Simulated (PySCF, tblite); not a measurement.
# C11H16O3S: NMR shifts, part 1 of 2

What do calculations give for the NMR shifts of C11H16O3S (`CCCCOS(=O)(=O)c1ccc(C)cc1`)?

Programs: tblite 0.8.0 and PySCF 2.14.0, with routines of our own; each step states its level. All values are computed. Atoms count from 0.

**Measured values to compare with.**

From Pretsch, Buehlmann, Badertscher, Structure Determination of Organic Compounds, 4th ed. (2009), for a solution: ¹H shift of H22, H23 against TMS 4.03 ppm; ¹H shift of H20, H21 against TMS 1.62 ppm; ¹H shift of H18, H19 against TMS 1.36 ppm; ¹H shift of H15, H16, H17 against TMS 0.88 ppm.

How close the calculation comes is told below.

## 1. The system as given

31 atoms, charge 0, multiplicity 1; geometry from: force field, distance geometry or constructed start.

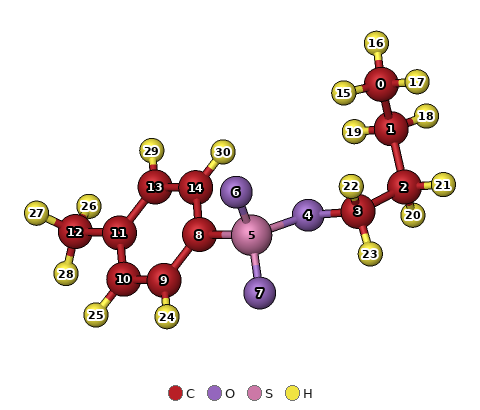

The starting geometry (carbon red, oxygen purple, sulfur pink, hydrogen yellow).

## 2. Geometry optimisation with GFN2-xTB

The job: settings as JSON, then the geometry in Å.

```
{"job": {"kind": "relax", "xc": "GFN2-xTB", "basis": "xTB"}, "charge": 0, "multiplicity": 1}
C     -3.814300     0.896000    -1.354700
C     -3.355300     1.330800     0.021600
C     -3.468200     0.223100     1.085900
C     -2.631400    -1.010200     0.794800
O     -1.270600    -0.640600     0.672900
S     -0.219000    -1.800400     0.224600
O     -0.516100    -2.189900    -1.138400
O     -0.160600    -2.773400     1.299500
C      1.346100    -0.955100     0.185900
C      2.456900    -1.512300     0.813100
C      3.672600    -0.826000     0.781100
C      3.771400     0.418000     0.145200
C      5.087800     1.138200     0.092700
C      2.648200     0.960400    -0.490400
C      1.425300     0.286100    -0.463400
H     -3.168800     0.127700    -1.767900
H     -3.804900     1.754300    -2.036300
H     -4.842300     0.504200    -1.320000
H     -3.957500     2.185900     0.354000
H     -2.313800     1.683300    -0.029600
H     -3.158400     0.655300     2.046400
H     -4.524600    -0.067200     1.193900
H     -2.972000    -1.509800    -0.103800
H     -2.734700    -1.723700     1.632400
H      2.396000    -2.470300     1.317000
H      4.540000    -1.266900     1.265800
H      4.944400     2.224200     0.049800
H      5.647900     0.825500    -0.799400
H      5.692800     0.922600     0.975400
H      2.713900     1.917000    -1.000700
H      0.562100     0.711100    -0.957500
```

On the command line:

```
$ OMP_NUM_THREADS=4 python large_run.py task.json out
```

This one command runs all jobs of the session in turn.

What it wrote:

```text
step      E/eV     max force
  0   -1283.24012    1.168
  1   -1283.30631    0.626
  2   -1283.33680    0.411
  3   -1283.36017    0.368
  4   -1283.36762    0.365
  5   -1283.37519    0.238
  6   -1283.38249    0.186
  7   -1283.38715    0.204
  8   -1283.39225    0.178
  9   -1283.39665    0.183
 10   -1283.40085    0.167
 11   -1283.40438    0.157
 12   -1283.40737    0.161
 13   -1283.40994    0.131
 14   -1283.41237    0.101
 15   -1283.41463    0.120
 16   -1283.41643    0.085
 17   -1283.41714    0.073
 18   -1283.41814    0.078
 19   -1283.41843    0.053
 20   -1283.41895    0.077
 21   -1283.41946    0.078
 22   -1283.41980    0.047
 23   -1283.42029    0.060
 24   -1283.42075    0.087
 25   -1283.42120    0.067
 26   -1283.42165    0.051
 27   -1283.42220    0.076
 28   -1283.42282    0.087
 29   -1283.42343    0.071
 30   -1283.42408    0.089
 31   -1283.42493    0.101
 32   -1283.42604    0.116
 33   -1283.42726    0.103
 34   -1283.42827    0.074
 35   -1283.42896    0.054
 36   -1283.42952    0.073
 37   -1283.43008    0.081
 38   -1283.43072    0.064
 39   -1283.43152    0.076
 40   -1283.43249    0.092
 41   -1283.43357    0.136
 42   -1283.43458    0.093
 43   -1283.43573    0.098
 44   -1283.43703    0.093
 45   -1283.43868    0.107
 46   -1283.43978    0.095
 47   -1283.44086    0.076
 48   -1283.44171    0.072
 49   -1283.44244    0.076
 50   -1283.44282    0.097
 51   -1283.44355    0.096
 52   -1283.44415    0.079
 53   -1283.44557    0.058
 54   -1283.44604    0.053
 55   -1283.44696    0.078
 56   -1283.44769    0.063
 57   -1283.44856    0.071
 58   -1283.44923    0.058
 59   -1283.44988    0.052
 60   -1283.45061    0.057
 61   -1283.45150    0.081
 62   -1283.45238    0.078
 63   -1283.45319    0.086
 64   -1283.45408    0.054
 65   -1283.45517    0.088
 66   -1283.45632    0.103
 67   -1283.45781    0.074
 68   -1283.45921    0.081
 69   -1283.46076    0.098
 70   -1283.46195    0.283
 71   -1283.46431    0.179
 72   -1283.46647    0.134
 73   -1283.46786    0.075
 74   -1283.46897    0.074
 75   -1283.47046    0.108
 76   -1283.47199    0.108
 77   -1283.47339    0.174
 78   -1283.47454    0.068
 79   -1283.47563    0.072
 80   -1283.47642    0.049
 81   -1283.47703    0.052
 82   -1283.47746    0.052
 83   -1283.47794    0.037
 84   -1283.47831    0.043
 85   -1283.47865    0.046
 86   -1283.47900    0.040
 87   -1283.47938    0.034
 88   -1283.47973    0.034
 89   -1283.48006    0.034
 90   -1283.48042    0.042
 91   -1283.48086    0.040
 92   -1283.48136    0.049
 93   -1283.48193    0.051
 94   -1283.48261    0.061
 95   -1283.48341    0.071
 96   -1283.48418    0.052
 97   -1283.48470    0.038
 98   -1283.48502    0.034
 99   -1283.48529    0.037
100   -1283.48560    0.045
101   -1283.48591    0.041
102   -1283.48619    0.050
103   -1283.48645    0.058
104   -1283.48677    0.055
105   -1283.48717    0.039
106   -1283.48753    0.031
107   -1283.48779    0.029
108   -1283.48799    0.025
109   -1283.48821    0.031
110   -1283.48846    0.031
111   -1283.48868    0.028
112   -1283.48886    0.035
113   -1283.48903    0.039
114   -1283.48921    0.038
115   -1283.48939    0.035
116   -1283.48953    0.025
117   -1283.48964    0.022
118   -1283.48976    0.019
```

The steps of the relaxation:

| step | energy from step 0 (eV) | largest force (eV/Å) |
| --- | --- | --- |
| 0 | 0.0000 | 1.1679 |
| 1 | -0.0662 | 0.6260 |
| 2 | -0.0967 | 0.4120 |
| 3 | -0.1200 | 0.3685 |
| 4 | -0.1275 | 0.3654 |
| 5 | -0.1351 | 0.2387 |
| 6 | -0.1424 | 0.1858 |
| 7 | -0.1470 | 0.2040 |
| 8 | -0.1521 | 0.1782 |
| 17 | -0.1770 | 0.0732 |
| 27 | -0.1821 | 0.0756 |
| 36 | -0.1894 | 0.0726 |
| 46 | -0.1997 | 0.0953 |
| 56 | -0.2076 | 0.0627 |
| 65 | -0.2151 | 0.0876 |
| 75 | -0.2303 | 0.1082 |
| 85 | -0.2385 | 0.0452 |
| 94 | -0.2425 | 0.0617 |
| 104 | -0.2467 | 0.0551 |
| 114 | -0.2491 | 0.0376 |
| 115 | -0.2493 | 0.0349 |
| 116 | -0.2494 | 0.0256 |
| 117 | -0.2495 | 0.0221 |
| 118 | -0.2496 | 0.0196 |

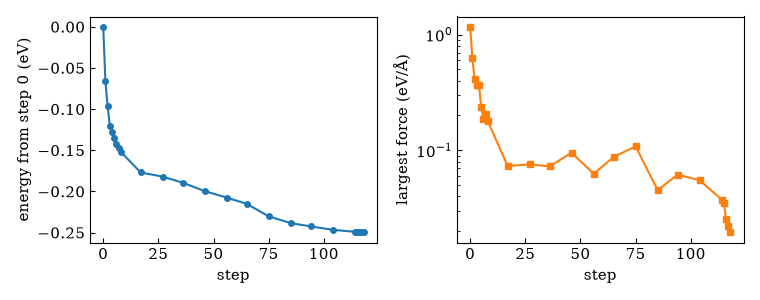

Energy and force, step by step.

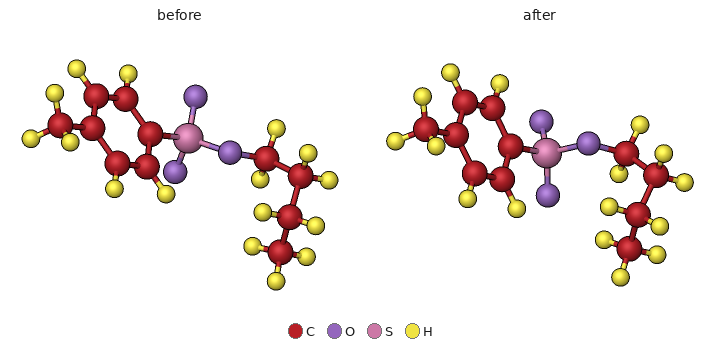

The geometry before (left) and after (right).

Distances of close pairs at the start and the end, largest changes first:

| bond | before (Å) | after (Å) | change (Å) |
| --- | --- | --- | --- |
| C8–C14 | 1.403 | 1.380 | -0.023 |
| S5–O7 | 1.451 | 1.431 | -0.020 |
| S5–O6 | 1.448 | 1.433 | -0.015 |
| C13–C14 | 1.397 | 1.384 | -0.013 |
| C8–C9 | 1.392 | 1.379 | -0.013 |
| C0–H17 | 1.101 | 1.088 | -0.012 |
| C9–C10 | 1.396 | 1.384 | -0.012 |
| O4–S5 | 1.628 | 1.617 | -0.011 |

The next job starts from the end point, and lists it.

## 3. Optimising the geometry at PBE0-D3(BJ)/def2-SVP

The job: settings as JSON, then the geometry in Å.

```
{"job": {"xc": "PBE0", "basis": "def2-SVP", "d3": "d3bj", "grid": 1, "kind": "geom"}, "charge": 0, "multiplicity": 1}
C     -3.469931     0.736057    -1.280035
C     -2.983553     1.237611     0.075209
C     -3.285345     0.271678     1.222212
C     -2.556356    -1.062985     1.088082
O     -1.149790    -0.858487     1.023276
S     -0.376825    -1.739578    -0.091035
O     -1.019713    -1.549529    -1.358111
O     -0.241477    -3.084038     0.379803
C      1.176909    -0.889078    -0.024874
C      2.165775    -1.366903     0.809540
C      3.369150    -0.687063     0.887709
C      3.580712     0.466530     0.138931
C      4.886525     1.194750     0.210159
C      2.565804     0.925869    -0.697270
C      1.361121     0.250198    -0.781859
H     -2.898484    -0.130840    -1.601610
H     -3.350697     1.514699    -2.030383
H     -4.523184     0.467227    -1.229647
H     -3.461060     2.194530     0.301870
H     -1.905174     1.401947     0.036962
H     -2.986527     0.735198     2.164597
H     -4.356925     0.064511     1.264112
H     -2.866946    -1.584950     0.179338
H     -2.766909    -1.703729     1.951519
H      1.976467    -2.265474     1.374066
H      4.152128    -1.053588     1.535415
H      4.729945     2.269695     0.167026
H      5.515063     0.914216    -0.634732
H      5.420245     0.949154     1.124001
H      2.726525     1.817813    -1.285250
H      0.565312     0.582254    -1.429284
```

What it wrote:

```text
step   0  E = -1051.14645380  max force = 0.027182
step   1  E = -1051.15132897  max force = 0.004605
step   2  E = -1051.15143301  max force = 0.002075
step   3  E = -1051.15145935  max force = 0.000894
step   4  E = -1051.15146720  max force = 0.001568
step   5  E = -1051.15148002  max force = 0.002351
step   6  E = -1051.15147163  max force = 0.001959
step   7  E = -1051.15147843  max force = 0.000771
step   8  E = -1051.15148846  max force = 0.000519
step   9  E = -1051.15150046  max force = 0.000658
step  10  E = -1051.15150884  max force = 0.000704
step  11  E = -1051.15151616  max force = 0.000487
step  12  E = -1051.15152998  max force = 0.000564
step  13  E = -1051.15154394  max force = 0.000673
step  14  E = -1051.15155422  max force = 0.000668
step  15  E = -1051.15156091  max force = 0.000786
step  16  E = -1051.15157161  max force = 0.000581
step  17  E = -1051.15157654  max force = 0.000431
optimisation converged
```

Run time: 4 min. Hardware: 4 threads of Arm Neoverse V2, shared host; peak memory 2.1 GiB.

Relaxation path:

| step | energy from step 0 (eV) | largest force component (eV/Å) |
| --- | --- | --- |
| 0 | 0.0000 | 1.3978 |
| 1 | -0.1327 | 0.2368 |
| 2 | -0.1355 | 0.1067 |
| 3 | -0.1362 | 0.0460 |
| 4 | -0.1364 | 0.0806 |
| 5 | -0.1368 | 0.1209 |
| 6 | -0.1365 | 0.1007 |
| 7 | -0.1367 | 0.0396 |
| 8 | -0.1370 | 0.0267 |
| 9 | -0.1373 | 0.0338 |
| 10 | -0.1376 | 0.0362 |
| 11 | -0.1378 | 0.0250 |
| 12 | -0.1381 | 0.0290 |
| 13 | -0.1385 | 0.0346 |
| 14 | -0.1388 | 0.0343 |
| 15 | -0.1390 | 0.0404 |
| 16 | -0.1393 | 0.0299 |
| 17 | -0.1394 | 0.0222 |

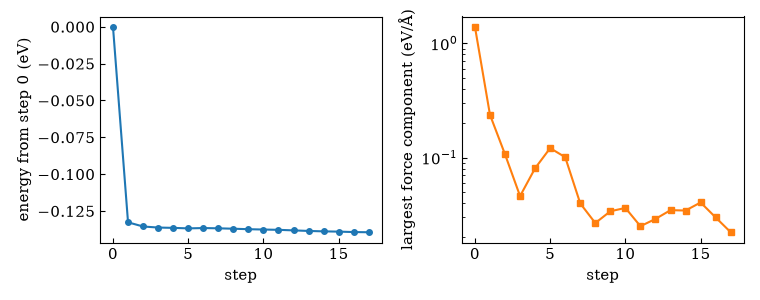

Energy and force, step by step.

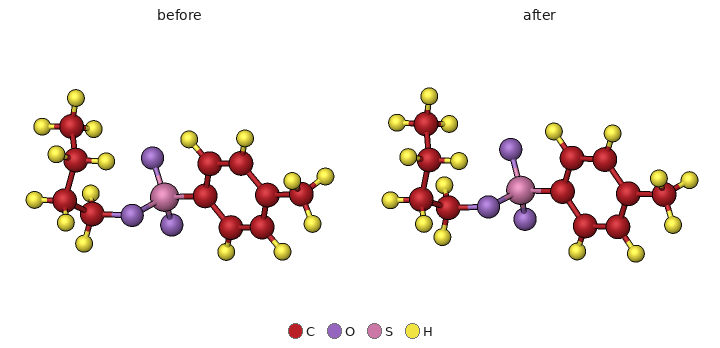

The geometry before (left) and after (right).

Distances of close pairs at the start and the end, largest changes first:

| bond | before (Å) | after (Å) | change (Å) |
| --- | --- | --- | --- |
| S5–O6 | 1.433 | 1.456 | +0.022 |
| S5–O7 | 1.431 | 1.451 | +0.021 |
| C2–C3 | 1.527 | 1.512 | -0.015 |
| C0–H17 | 1.088 | 1.103 | +0.015 |
| C0–H15 | 1.087 | 1.101 | +0.014 |
| C3–O4 | 1.423 | 1.437 | +0.014 |
| C9–H24 | 1.078 | 1.092 | +0.014 |
| C14–H30 | 1.078 | 1.092 | +0.013 |

The next job starts from the end point, and lists it.

| at the end point | value |
| --- | --- |
| point group (found at 0.08 Å tolerance) | C1 |
| rotational constants (GHz, main isotopes) | 0.966, 0.301, 0.270 |
| dipole moment (D) | 4.13 |

## 4. NMR shifts: GIAO PBE0/pcSseg-2

The job: settings as JSON, then the geometry in Å.

```
{"job": {"kind": "nmr", "xc": "PBE0", "basis": "pcSseg-2", "pop": true}, "charge": 0, "multiplicity": 1}
C     -3.710739     1.039436    -1.441178
C     -3.263937     1.423309    -0.038086
C     -3.496273     0.343169     1.014265
C     -2.819718    -0.974005     0.710911
O     -1.409246    -0.737275     0.574967
S     -0.643996    -1.679382    -0.502057
O     -1.215224    -1.429665    -1.817780
O     -0.598058    -3.033064     0.019609
C      0.946299    -0.932323    -0.388799
C      1.851346    -1.404311     0.557831
C      3.099985    -0.798602     0.650823
C      3.454695     0.263194    -0.191512
C      4.814651     0.889699    -0.108957
C      2.520933     0.710193    -1.137232
C      1.267479     0.119711    -1.243664
H     -3.108826     0.211792    -1.846870
H     -3.604780     1.888014    -2.133857
H     -4.769450     0.731347    -1.457534
H     -3.787371     2.337715     0.286941
H     -2.190295     1.674248    -0.050038
H     -3.151910     0.701926     1.998347
H     -4.576114     0.136056     1.117016
H     -3.205547    -1.410006    -0.224573
H     -2.972331    -1.705390     1.519994
H      1.572806    -2.239402     1.203321
H      3.817554    -1.159195     1.392345
H      4.766519     1.977077    -0.266341
H      5.478756     0.477560    -0.886825
H      5.289582     0.701594     0.863917
H      2.783754     1.535544    -1.804091
H      0.539515     0.454232    -1.985087
```

Level: GIAO PBE0/pcSseg-2 NMR shielding, non-relativistic, gas phase.

What it wrote:

```text
start: PBE on a coarse grid of 25491 points
cycle   1  E = -1051.5283791806  dE =  2.364e+00  |g| = 1.505e+00  |ddm| = 4.763e+00
cycle   2  E = -1049.8054913956  dE =  1.723e+00  |g| = 3.372e+00  |ddm| = 1.052e+01
cycle   3  E = -1051.8623786834  dE = -2.057e+00  |g| = 6.521e-01  |ddm| = 9.561e+00
cycle   4  E = -1051.9443250643  dE = -8.195e-02  |g| = 2.791e-01  |ddm| = 1.230e+00
cycle   5  E = -1051.9579563991  dE = -1.363e-02  |g| = 1.151e-01  |ddm| = 3.039e-01
cycle   6  E = -1051.9608918146  dE = -2.935e-03  |g| = 2.999e-02  |ddm| = 1.253e-01
cycle   7  E = -1051.9610829865  dE = -1.912e-04  |g| = 1.381e-02  |ddm| = 4.049e-02
cycle   8  E = -1051.9611246140  dE = -4.163e-05  |g| = 4.705e-03  |ddm| = 1.636e-02
final grid: 230778 points
cycle   9  E = -1052.0311654506  dE = -1.121e-02  |g| = 7.683e-02  |ddm| = 6.372e-01
cycle  10  E = -1052.0293293003  dE =  1.836e-03  |g| = 1.255e-01  |ddm| = 3.094e-01
cycle  11  E = -1052.0322764398  dE = -2.947e-03  |g| = 1.723e-02  |ddm| = 2.252e-01
cycle  12  E = -1052.0323291475  dE = -5.271e-05  |g| = 7.184e-03  |ddm| = 2.812e-02
cycle  13  E = -1052.0323377420  dE = -8.595e-06  |g| = 1.825e-03  |ddm| = 7.805e-03
cycle  14  E = -1052.0323375198  dE =  2.222e-07  |g| = 4.968e-04  |ddm| = 3.282e-03
cycle  15  E = -1052.0323403553  dE = -2.836e-06  |g| = 1.267e-04  |ddm| = 1.177e-03
cycle  16  E = -1052.0323381612  dE =  2.194e-06  |g| = 4.964e-05  |ddm| = 9.401e-04
converged SCF energy = -1052.0323381612

GIAO shielding tensors (ppm)
atom      isotropic    diamagn.    paramagn.     s11        s22        s33       span
  0 C      172.039     241.619     -69.581    158.573    172.933    184.610     26.037
  1 C      163.874     247.346     -83.472    154.007    164.600    173.015     19.008
  2 C      151.497     237.177     -85.680    140.583    154.062    159.846     19.262
  3 C      122.366     242.140    -119.774     84.708    114.209    168.181     83.473
  4 O      119.714     413.858    -294.144     -5.522     95.141    269.523    275.046
  5 S      144.768    1052.312    -907.544    -19.030    117.507    335.826    354.857
  6 O      114.592     396.945    -282.353     49.730    114.679    179.367    129.637
  7 O      108.881     394.116    -285.235     61.274    119.265    146.104     84.830
  8 C       39.559     260.198    -220.639    -41.131     27.666    132.143    173.274
  9 C       44.516     257.310    -212.794    -61.162     20.409    174.301    235.463
 10 C       45.528     257.893    -212.364    -59.482     37.093    158.974    218.457
 11 C       28.073     255.570    -227.497    -78.899    -10.611    173.729    252.628
 12 C      160.099     232.299     -72.199    138.931    154.271    187.097     48.166
 13 C       45.778     258.679    -212.901    -59.907     35.027    162.213    222.120
 14 C       45.280     259.396    -214.116    -59.837     21.442    174.236    234.073
 15 H       29.249      33.153      -3.904     23.450     28.970     35.326     11.876
 16 H       30.278      29.365       0.913     26.455     27.011     37.368     10.913
 17 H       30.793      26.538       4.255     26.902     27.944     37.533     10.631
 18 H       29.962      29.186       0.777     24.511     28.305     37.070     12.559
 19 H       29.740      38.666      -8.926     25.914     28.810     34.496      8.582
 20 H       29.491      31.326      -1.835     24.957     27.972     35.544     10.587
 21 H       30.000      25.889       4.111     25.344     28.007     36.650     11.306
 22 H       26.630      31.785      -5.155     23.674     27.078     29.138      5.463
 23 H       27.452      29.969      -2.517     21.647     27.856     32.852     11.206
 24 H       23.038      34.454     -11.416     18.754     21.250     29.109     10.355
 25 H       23.732      32.768      -9.036     19.917     22.966     28.312      8.395
 26 H       28.746      26.096       2.651     23.791     28.357     34.091     10.300
 27 H       28.558      22.594       5.964     24.979     26.192     34.503      9.525
 28 H       28.943      25.420       3.523     23.878     28.679     34.270     10.392
 29 H       23.707      34.910     -11.202     19.807     22.598     28.717      8.909
 30 H       23.056      37.591     -14.535     18.952     21.085     29.132     10.180
```

Run time: 56 s. Hardware: 4 threads of Arm Neoverse V2, shared host; peak memory 2.6 GiB.

The references, computed at this level on geometries of the same kind, shield at (ppm): ¹H TMS 31.25, ¹³C TMS 184.1, ¹⁷O H2O 328.2, ³³S CS2 503. Their shielding less the atom's gives the shift. The references are single molecules in the gas phase, so shifts against H2O, NH3, PH3, H3PO4 or CFCl3 are not on the usual liquid scales and can be off by tens of ppm. Atoms listed in one row are averaged.

| atoms | environment | σ (ppm) | δ (ppm) | measured |
| --- | --- | --- | --- | --- |
| C11 | substituted aromatic carbon | 28.1 | 156.1 | – |
| C8 | aromatic carbon bearing sulfur | 39.6 | 144.6 | – |
| C9, C14 | aromatic CH | 44.9 | 139.2 | – |
| C10, C13 | aromatic CH | 45.7 | 138.5 | – |
| C3 | sp3 CH2 bonded to O | 122.4 | 61.8 | – |
| C2 | sp3 CH2 | 151.5 | 32.6 | – |
| C12 | methyl carbon on an aromatic ring | 160.1 | 24.0 | – |
| C1 | sp3 CH2 | 163.9 | 20.3 | – |
| C0 | methyl carbon | 172.0 | 12.1 | – |
| H24, H30 | hydrogen on an aromatic CH | 23.05 | 8.20 | – |
| H25, H29 | hydrogen on an aromatic CH | 23.72 | 7.53 | – |
| H22, H23 | hydrogen on an sp3 CH2 bonded to O | 27.04 | 4.20 | 4.03 |
| H26, H27, H28 | hydrogen on a methyl carbon on an aromatic ring | 28.75 | 2.50 | – |
| H20, H21 | hydrogen on an sp3 CH2 | 29.75 | 1.50 | 1.62 |
| H18, H19 | hydrogen on an sp3 CH2 | 29.85 | 1.39 | 1.36 |
| H15, H16, H17 | hydrogen on a methyl carbon | 30.11 | 1.14 | 0.88 |
| O6, O7 | S=O oxygen | 111.7 | 216.4 | – |
| O4 | oxygen bonded to C, S | 119.7 | 208.4 | – |
| S5 | sulfonyl sulfur | 145 | 358 | – |

Sources of the measured values: solution, not stated per compound (mostly CDCl3 or CCl4); Pretsch, Buehlmann, Badertscher, Structure Determination of Organic Compounds, 4th ed. (2009), against TMS.

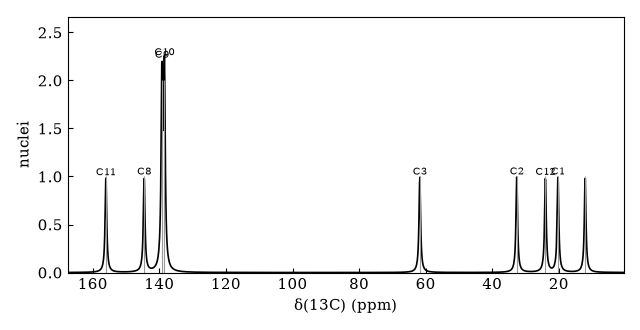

¹³C lines at the computed shifts, without couplings. Lines are broadened to a width of 0.58 ppm (Lorentzian).

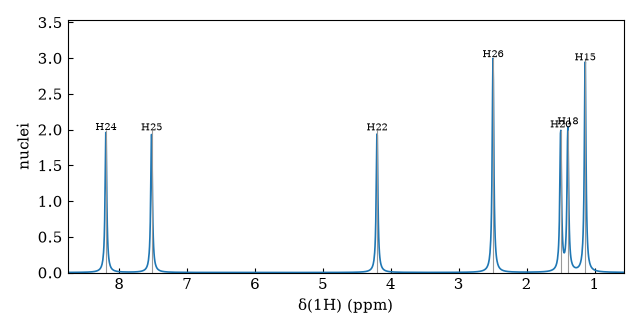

¹H lines at the computed shifts, without couplings. Lines are broadened to a width of 0.03 ppm (Lorentzian).

Charges from the same density, by scheme (e):

| atoms | Mulliken | IAO | Hirshfeld | ESP fit |
| --- | --- | --- | --- | --- |
| C0 | -0.11 | -0.43 | -0.13 | -0.37 |
| C1 | -0.04 | -0.25 | -0.08 | 0.26 |
| C2 | -0.05 | -0.26 | -0.08 | -0.36 |
| C3 | 0.13 | -0.07 | 0.00 | 0.09 |
| O4 | -0.43 | -0.61 | -0.13 | -0.31 |
| S5 | 0.87 | 2.19 | 0.53 | 0.94 |
| O6, O7 | -0.48 | -0.89 | -0.29 | -0.49 |
| C8 | 0.02 | -0.26 | -0.04 | -0.07 |
| C9, C14 | 0.00 | -0.13 | -0.04 | -0.07 |
| C10, C13 | -0.15 | -0.16 | -0.05 | -0.33 |
| C11 | 0.26 | 0.04 | 0.02 | 0.47 |
| C12 | -0.06 | -0.43 | -0.12 | -0.67 |

Hirshfeld charges:

C0 -0.13; C1 -0.08; C2 -0.08; C3 0.00; O4 -0.13; S5 0.53; O6 -0.28; O7 -0.30; C8 -0.04; C9 -0.04; C10 -0.05; C11 0.02; C12 -0.12; C13 -0.05; C14 -0.04; H15 0.03; H16 0.04; H17 0.04; H18 0.04; H19 0.03; H20 0.04; H21 0.05; H22 0.04; H23 0.05; H24 0.06; H25 0.06; H26 0.05; H27 0.06; H28 0.05; H29 0.06; H30 0.06

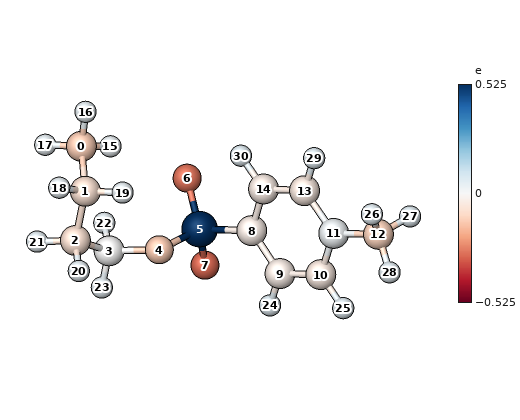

Hirshfeld charges, as colours on the atoms.

Mayer bond orders: C0–C1 0.97, C1–C2 0.98, C2–C3 0.96, C3–O4 0.81, O4–S5 1.02, S5–O6 1.77, S5–O7 1.80, S5–C8 0.89, C8–C9 1.37, C9–C10 1.44, C10–C11 1.34, C11–C12 0.99, C11–C13 1.36, C13–C14 1.44, C14–C8 1.34.

Ring of atoms C8, C9, C10, C11, C13, C14: NICS(0) -9.1, NICS(1) -10.1, NICS(1)zz -27.3 ppm (means of both faces).

(Continued in part 2 of 2.)
